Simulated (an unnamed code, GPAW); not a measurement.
# Second-order optical response of LiHClF (model structure)

Aim: the second-order susceptibility of LiHClF (model structure), which has no centre of inversion. The structure is a model built here, which may or may not match a known phase. It was built so: 1 of the 2 F atoms of the cell replaced by Cl in the R-3m structure of LiHF2. The cell is first relaxed with the unnamed code.

Program: GPAW 26.7.0. Level of theory: DFT, LDA, plane-wave PAW (GPAW data sets), scalar-relativistic, independent-particle second-harmonic generation. Results are calculated unless marked as measured.

**1. The starting structure**

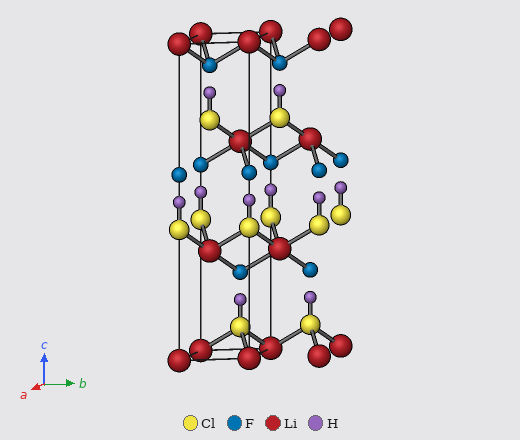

Start, viewed slightly off an axis; chlorine yellow, fluorine blue, lithium red, hydrogen purple. 1×2×1 cells are drawn. This picture shows the conventional cell, with its axes. Bonds to atoms that aren't drawn are left out. Some periodic images of atoms are drawn too.

**2. Relaxation**

The structure was built or cut out here, so it is relaxed before any spectrum is computed.

This step: DFT, LDA, plane-wave PAW, default files, scalar-relativistic, relaxation (unnamed code).

The input, input.yaml:

```yaml
crystal:
  lattice:
    - [1.6846130195, 0.9726117803, 5.01449419]
    - [-1.6846130195, 0.9726117803, 5.01449419]
    - [0.0, -1.9452235606, 5.01449419]
  atoms:
    - { symbol: Cl, position: [0.58669812, 0.58669812, 0.58669812] }
    - { symbol: F, position: [0.41330188, 0.41330188, 0.41330188] }
    - { symbol: Li, position: [0.0, 0.0, 0.0] }
    - { symbol: H, position: [0.5, 0.5, 0.5] }
kpoints:
  mp_grid: { grid: [8, 8, 8] }
scf:
  occupations: { method: fermi_dirac, width: 0.05 }
hamiltonian:
  xc: lda
output:
  forces: true
  stress: true
relax:
  f_tol: 0.02
  max_steps: 50
  cell: {}
```

Run with:

```
dft run input.yaml --threads 1 --pin off --max-ram 4096MiB --backend cpu --events-out ev --progress --plain --runs-dir out
```

Numbers of over 12 decimals in the logs are rounded to 6 here.

The log of the run:

```text
[...]
cell:  # Å, volume = 51.5085 Å³
    - [1.721249, 0.993764, 5.018806]
    - [-1.721249, 0.993764, 5.018806]
    - [1.4533054196271246e-17, -1.987527, 5.018806]
  atoms:
    - { symbol: Cl, position: [0.593528, 0.593528, 0.593528] }
    - { symbol: F, position: [0.412924, 0.412924, 0.412924] }
    - { symbol: Li, position: [0.011059, 0.011059, 0.011059] }
    - { symbol: H, position: [0.482489, 0.482489, 0.482489] }
[key lines of the parts left out:]
SCF converged after 6 iterations
Free energy (F): -2059.163868 eV
Fermi energy:    3.393374 eV
P = ⅓ Tr σ = 0.0032 GPa (0.032 kbar)
```

The job ended after 40 s (1 thread of Arm Neoverse V2, shared host; peak memory 0.34 GiB).

Step by step:

```tsv
step	energy less that of the first step (eV)	largest force component (eV/Å)	pressure (GPa)	volume (Å³)
1	0.0000	3.8862	4.42	49.30
2	-0.3383	2.2010	2.48	48.86
3	-0.5102	1.0676	0.61	48.46
4	-0.5626	0.6928	0.87	48.33
5	-0.5984	0.6465	1.33	49.22
6	-0.6215	0.1645	-0.15	49.82
7	-0.6325	0.0280	0.14	50.55
8	-0.6323	0.0131	-0.04	51.08
9	-0.6324	0.0081	0.01	51.01
10*	-0.6380	0.0099	0.20	51.01
11	-0.6374	0.0140	0.02	51.36
12	-0.6371	0.0071	-0.01	51.51
13*	-0.6384	0.0076	0.00	51.51
```

Relaxation steps marked * repeat the geometry before them on a plane-wave basis chosen anew for their cell, so energy and pressure can jump there.

The run keeps the 6 symmetry operations that it works with, so distortions that break them were not tested.

```tsv
conventional cell, symmetrised	before	after	change
a (Å)	3.369	3.442	+2.2 %
b (Å)	3.369	3.442	+2.2 %
c (Å)	15.043	15.056	+0.1 %
volume (Å³/atom)	12.32	12.88	+4.5 %
```

The atoms that moved most (Å, as changes of fractional coordinates times the final cell):

```tsv
atom	dx	dy	dz	length
H4	0.000	0.000	-0.264	0.264
Li3	0.000	0.000	0.167	0.167
Cl1	0.000	0.000	0.103	0.103
F2	0.000	0.000	-0.006	0.006
```

Final coordinates:

```cif
data_structure
_symmetry_space_group_name_H-M 'P 1'
_symmetry_Int_Tables_number 1
_cell_length_a 5.3980
_cell_length_b 5.3980
_cell_length_c 5.3980
_cell_angle_alpha 37.189
_cell_angle_beta 37.189
_cell_angle_gamma 37.189
_cell_volume 51.51
loop_
_atom_site_label
_atom_site_type_symbol
_atom_site_fract_x
_atom_site_fract_y
_atom_site_fract_z
_atom_site_occupancy
Cl1 Cl 0.59353 0.59353 0.59353 1
F2 F 0.41292 0.41292 0.41292 1
Li3 Li 0.01106 0.01106 0.01106 1
H4 H 0.48249 0.48249 0.48249 1
```

The relaxation ends with a largest force component of 0.0076 eV/Å and a pressure of 0.00 GPa.

**3. Ground state**

First the ground state: is it a metal or has it a gap?

This step: DFT, LDA, plane-wave PAW (GPAW data sets), scalar-relativistic, ground state (GPAW 26.7.0).

The input, gs.py:

```python
from ase import Atoms
from ase.dft.bandgap import bandgap
from gpaw import GPAW, PW, FermiDirac

atoms = Atoms(['Cl', 'F', 'Li', 'H'],
              cell=[[1.721249235988, 0.993763709724, 5.018805752203],
                    [-1.721249235988, 0.993763709724, 5.018805752203],
                    [0.000000000000, -1.987527419497, 5.018805752193]],
              scaled_positions=[[0.593527531700, 0.593527531700, 0.593527531700],
                                [0.412923707200, 0.412923707200, 0.412923707200],
                                [0.011059304800, 0.011059304800, 0.011059304800],
                                [0.482489456200, 0.482489456200, 0.482489456200]],
              pbc=[True, True, True])
atoms.calc = GPAW(mode=PW(450), xc='LDA', kpts={'size': (8, 8, 8), 'gamma': True},
                  occupations=FermiDirac(0.05), maxiter=150, txt='gs.txt')
print('energy (eV)', atoms.get_potential_energy())
print('Fermi level (eV)', atoms.calc.get_fermi_level())
print('valence electrons', atoms.calc.get_number_of_electrons())
print('gap (eV)', bandgap(atoms.calc, output=None)[0])
print('direct gap (eV)', bandgap(atoms.calc, direct=True, output=None)[0])
atoms.calc.write('gs.gpw')
```

Run with:

```
OMP_NUM_THREADS=1 python gs.py
```

The log of the run:

```text
__  _  _
 | _ |_)|_||  |
 |__||  | ||/\| - 26.7.0

Versions:
  Python: 3.12.14
  ASE:    3.29.0
  Numpy:  2.5.5
  Scipy:  1.18.1
  Libxc:  7.0.0

Input parameters:
  mode=PW(ecut=450.000000),
  kpts=MonkhorstPack(size=(8, 8, 8), gamma=True),
  maxiter=150,
  occupations=Occupations(name='fermi-dirac', width=0.05, fixmagmom=False),
  xc=XC(name='LDA')

Diagonalizing LCAO Hamiltonian
Converting LCAO to pw mode

       Cl
[...]
|         11 |        11.251 |     0.000 |
|         12 |        11.294 |     0.000 |

Gap: 4.601 eV
Transition (v -> c):
  (s=0, k=64, n=7, [0.50, 0.50, 0.50]) -> (s=0, k=0, n=8, [0.00, 0.00, 0.00])
Direct/indirect transitions are different
Direct gap: 4.631 eV
Transition at: (s=0, k=0, n=7, [0.00, 0.00, 0.00])

--- standard output ---
energy (eV) -16.550703
Fermi level (eV) 2.151088
valence electrons 16.0
gap (eV) 4.600601
direct gap (eV) 4.630606
[key lines of the parts left out:]
Converged in 9 steps
Free energy:     -16.550703
dipole moment: (0.000000, 0.000000, -6.954947)  # |e|*Ang
```

Numbers from this step:

* energy: -16.55 eV
* Fermi energy: 2.151 eV
* gap on the k-mesh: 4.601 eV
* direct gap on the mesh: 4.631 eV
* electrons: 16

There is a gap, 4.60 eV on this mesh (points off the mesh can give less).

**4. Momentum matrix elements**

Second-order sums need momentum matrix elements between all pairs of bands on a mesh that isn't folded by the point group.

This step: DFT, LDA, plane-wave PAW (GPAW data sets), scalar-relativistic, bands at fixed density, momentum matrix elements (GPAW 26.7.0).

The input, nlo.py:

```python
from ase.dft.bandgap import bandgap
from gpaw import GPAW, FermiDirac
from gpaw.nlopt.matrixel import make_nlodata

calc = GPAW('gs.gpw').fixed_density(kpts={'size': (8, 8, 8), 'gamma': False}, nbands=30, convergence={'bands': 24},
                                    occupations=FermiDirac(0.001), symmetry={'point_group': False, 'time_reversal': True}, txt='nlo.txt')
print('gap (eV)', bandgap(calc, output=None)[0])
print('direct gap (eV)', bandgap(calc, direct=True, output=None)[0])
print('top band over the Fermi level (eV)', min(calc.get_eigenvalues(kpt=k)[23] for k in range(len(calc.get_ibz_k_points()))) - calc.get_fermi_level())
calc.write('nlo.gpw', mode='all')
make_nlodata('nlo.gpw', ni=0, nf=24).write('mml.npz')
```

Run with:

```
OMP_NUM_THREADS=1 python nlo.py
```

The log of the run:

```text
Diagonalizing LCAO Hamiltonian
Converting LCAO to pw mode
convergence criteria:
- Maximum integral of absolute [eigenst]ate change: 4e-08 eV^2 / valence electron
maximum number of iterations: 150

SCF iterations
|iter     |      energy | eigst |  dens |
|iter:   1||             | +2.81 |       |
|iter:   2||             | +1.32 |       |
|iter:   3||             | -0.69 |       |
[...]
|iter:   7||             | -6.41 |       |
|iter:   8||             | -7.34 |       |
|iter:   9||             | -7.98c|       |
SCF steps: 9
  __  _  _
 | _ |_)|_||  |
[...]
Versions:
  Python: 3.12.14
  ASE:    3.29.0
  Numpy:  2.5.5
  Scipy:  1.18.1
  Libxc:  7.0.0

Input parameters:
  mode=PW(ecut=450.000000),
  convergence={'bands': 24},
  gpts=array([27, 27, 27]),
  kpts=MonkhorstPack(size=(8, 8, 8), gamma=False),
  maxiter=150,
  nbands=30,
  occupations=Occupations(name='fermi-dirac', width=0.001, fixmagmom=False),
  parallel={},
  symmetry=Symmetry(point_group=False),
  xc=XC(name='LDA')

--- standard output ---
gap (eV) 4.657262
direct gap (eV) 4.685058
top band over the Fermi level (eV) 19.896282
Calculating momentum matrix elements for spin channel 0.
```

Numbers from this step:

| Item | Value |
| --- | --- |
| direct gap on the mesh | 4.685 eV |

**5. Second-harmonic generation**

χ(2) couples two photons to one and vanishes in a crystal with a centre of inversion.

This step: DFT, LDA, plane-wave PAW (GPAW data sets), scalar-relativistic, independent-particle second-harmonic generation (GPAW 26.7.0).

The input, shg.py:

```python
import numpy as np
from gpaw.mpi import world
from gpaw.nlopt.basic import NLOData
from gpaw.nlopt.shg import get_shg

nlodata = NLOData.load('mml.npz', comm=world)
w = np.linspace(0.05, 6, 121)
for pol in ['xxy', 'xxz', 'zxx', 'zzz']:
    x = get_shg(nlodata, freqs=w, eta=0.1, pol=pol, eshift=0, gauge='lg', out_name=f'shg_{pol}.npy')
    np.savetxt(f'shg_{pol}.txt', np.c_[w, x[1].real * 1e12, x[1].imag * 1e12], fmt='%.5g', header='eV, Re and Im chi(2) in pm/V')
```

Run with:

```
OMP_NUM_THREADS=1 python shg.py
```

The log of the run:

```text

--- standard output ---
Calculating SHG spectrum (in 1 cores).
Calculation in the lg gauge for element xxy.

Calculating SHG spectrum (in 1 cores).
Calculation in the lg gauge for element xxz.

Calculating SHG spectrum (in 1 cores).
Calculation in the lg gauge for element zxx.

Calculating SHG spectrum (in 1 cores).
Calculation in the lg gauge for element zzz.
```

Read-outs, printed or worked out from the files:

* largest chi(2) component at low energy: 1.711 pm/V
* largest chi(2) at a resonance: 69.78 pm/V

Sum at mesh points, not converged in k. Table of |χ(2)(−2ω;ω,ω)| by pump photon energy:

```tsv
pump photon energy (eV)	xxy (pm/V)	xxz (pm/V)	zxx (pm/V)	zzz (pm/V)
0.5	0.0773	0.282	1.75	1.31
1.0	0.122	0.363	1.87	1.35
1.5	0.246	0.554	2.10	1.39
2.0	0.703	1.08	2.55	1.35
2.5	3.18	2.86	3.41	0.825
3.0	3.67	4.45	8.16	3.54
3.5	3.48	5.91	7.25	18.5
4.0	3.91	5.82	8.33	31.4
4.5	7.56	10.4	17.2	55.8
5.0	11.0	22.2	14.3	46.5
5.5	20.9	22.0	16.3	15.2
6.0	4.87	15.2	44.0	42.8
```

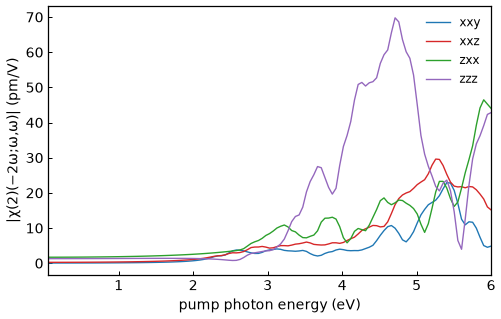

|χ(2)(−2ω;ω,ω)| against pump photon energy.

**6. Broadening in the shift current, 0.2 eV**

This step: DFT, LDA, plane-wave PAW (GPAW data sets), scalar-relativistic, independent-particle shift current (GPAW 26.7.0).

The input, shift.py:

```python
import numpy as np
from gpaw.mpi import world
from gpaw.nlopt.basic import NLOData
from gpaw.nlopt.shift import get_shift

nlodata = NLOData.load('mml.npz', comm=world)
w = np.linspace(0.0, 8, 121)
for pol in ['xxy', 'xxz']:
    x = get_shift(nlodata, freqs=w, eta=0.2, pol=pol, eshift=0, Etol=0.01, out_name=f'shift_{pol}.npy')
    np.savetxt(f'shift_{pol}.txt', np.c_[w, x[1].real * 1e6], fmt='%.5g', header='eV, sigma in uA/V^2')
```

Run with:

```
OMP_NUM_THREADS=1 python shift.py
```

The log of the run:

```text

--- standard output ---
Calculating shift current (in 1 cores).
Calculation for element xxy.

Calculating shift current (in 1 cores).
Calculation for element xxz.
```

This step gave:

| Property | Result |
| --- | --- |
| largest shift conductivity in size | 1.305 uA/V² |

Sum at mesh points, not converged in k. The shift-current conductivity by photon energy; values in uA/V²:

```tsv
photon energy (eV)	xxy	xxz
0.0	0	0
0.5	5.7e-4	0.00195
1.0	0.00119	0.00397
1.5	0.00192	0.00614
2.0	0.00285	0.00856
2.5	0.00420	0.0114
3.0	0.00642	0.0147
3.5	0.0108	0.0190
4.0	0.0227	0.0249
4.5	0.0873	0.0344
5.0	0.333	0.0487
5.5	0.347	0.123
6.0	0.212	0.222
6.5	-0.233	0.268
7.0	-0.460	0.784
7.5	-0.529	0.855
8.0	-0.773	1.30
```

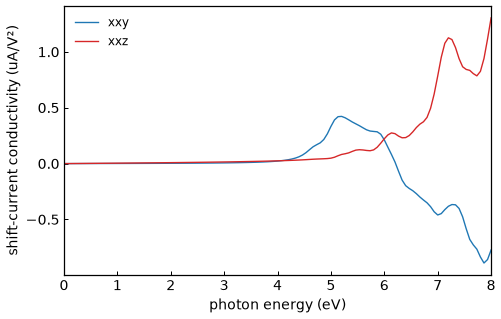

Shift-current conductivity against photon energy.

**7. Results**

- largest chi(2) component at low energy (second-harmonic generation, zxx): 1.71 pm/V
- largest shift conductivity in size (broadening in the shift current, 0.2 eV): 1.30 uA/V²

**Reading.** The largest component at low energy is 1.71 pm/V; the highest resonance of the components run reaches 70 pm/V on the program's fine grid, a height that hangs on mesh and broadening. Heights and fine structure depend on the k-mesh and the broadening typed. These are independent-particle sums without local fields or excitons, and a gap that is too small makes χ(2) too large. Far below the gap xxz and zxx should agree (Kleinman symmetry); they don't here, so these values are doubtful. Second-order sums converge slowly in k, and this mesh is coarse, so single components can be off by a large factor. Besides steps told in other documents, this task had 1 step that the program refused or didn't finish and 1 run with a known fault of program or setting; those not told in a step above aren't shown.

[Machine, clock and banner lines and Python warnings are left out of the logs.]

[Logs are printed without paths, hosts, clocks, repeated set-up lines and the standing remarks that a program may print on its own settings, such as how far it seeks lower states.]

[Hosts, paths, dates, database ids (printed as entryN), source tags and the programs' standing remarks are cut or masked in the printed files.]
